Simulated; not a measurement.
## Electronic structure of SmS in real space

The calculation's input:

```
crystal:
  lattice:
    - [0.0, 2.9786886472, 2.9786886472]
    - [2.9786886472, 0.0, 2.9786886472]
    - [2.9786886472, 2.9786886472, 0.0]
  atoms:
    - { symbol: Sm, position: [0.5, 0.5, 0.5], spin: 5.0 }
    - { symbol: S, position: [0.0, 0.0, 0.0] }
hamiltonian:
  xc: { exchange: pbe, correlation: none }
  pseudopotentials: { kind: paw }
magnetization:
  spin_polarized: true
kpoints:
  mp_grid: { grid: [8, 8, 8] }
scf:
  occupations: { method: fermi_dirac, width: 0.05 }
output:
  forces: true
  stress: true
  eigenvalues: true
  write_density: true
  write_potential: true
  elf: true
  volumetric_format: npy
```

Command:

```sh
dft run input.yaml --threads 2 --pin off --max-ram 5120MiB --backend cpu --events-out ev --progress --plain --runs-dir out
```

Below, planes, directions and counts refer to the conventional cell (a = 5.96 Å, b = 5.96 Å, c = 5.96 Å, α = 90.00°, β = 90.00°, γ = 90.00°).

Space group Fm-3m; computed pressure about 6 GPa in this cell; the SCF solution may not be the lowest one; no Hubbard U on the f states and no spin–orbit coupling; the program warned that an open shell was started evenly filled; spin-polarised.

Level of theory: Kohn-Sham DFT of a periodic cell, exchange-only PBE, built-in PAW.

In a PAW calculation such maps are meaningful between the atoms, not at the nuclei.

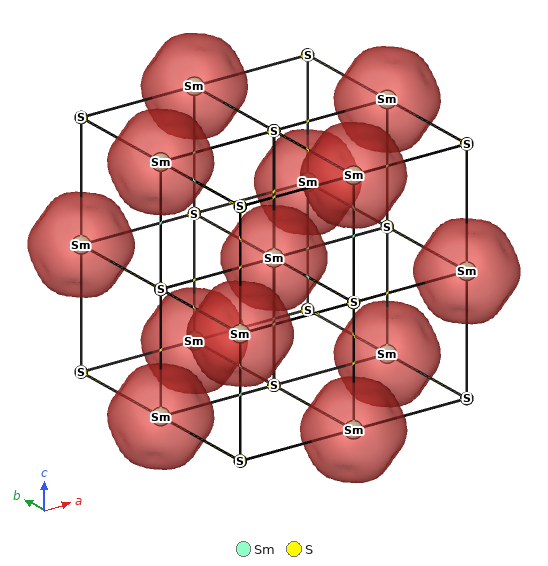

Figure 1. Isosurface of the spin density at +0.06 e/Å³ (red), seen at an oblique angle. Sticks mark near contacts.

**Where is the spin, and how is it ordered?**

The spin density sits on Sm: +5.7 μB (×4) in one cell of 8 atoms, with smaller moments on S (up to −0.09 μB): parallel moments, as they must be, since the calculation's own cell holds one magnetic site. The cell of the calculation (2 atoms) carries 6.0 μB of net spin moment.

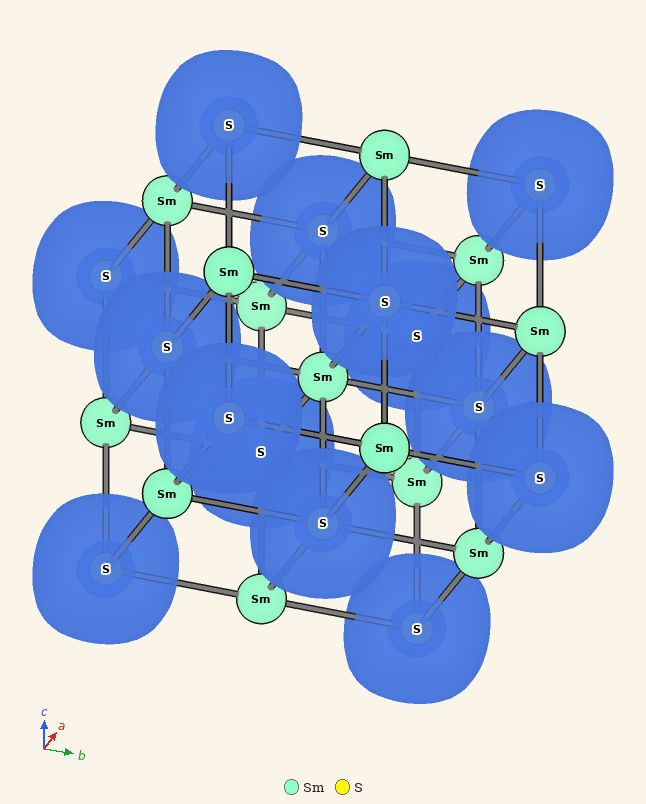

Figure 2. Isosurface of the electron localisation function at 0.65 (blue), seen at an oblique angle. Only the valence region is drawn (cores and ρ < 0.01 e/Å³ removed). Sticks mark near contacts.

**What do the ELF domains correspond to?**

The surface consists of four regions wrapped around S (the valence shell of each), counted in one cell of 8 atoms. Any copies at cell faces, edges or corners count once. Along the contacts the grid gives the following. Sm–S (2.98 Å): the ELF peaks at about 0.85 in the valence shell of S, 0.9 Å from its nucleus, and drops to about 0.10 between the two atoms (no shared electron pair shows on this line).

Run time: the run behind this (2 atoms in its input) took 8.5 s of wall time on 2 threads of AMD EPYC 7B13 (Zen 3), with a peak memory of 0.42 GiB. The host was shared with other jobs. The program was a development build.
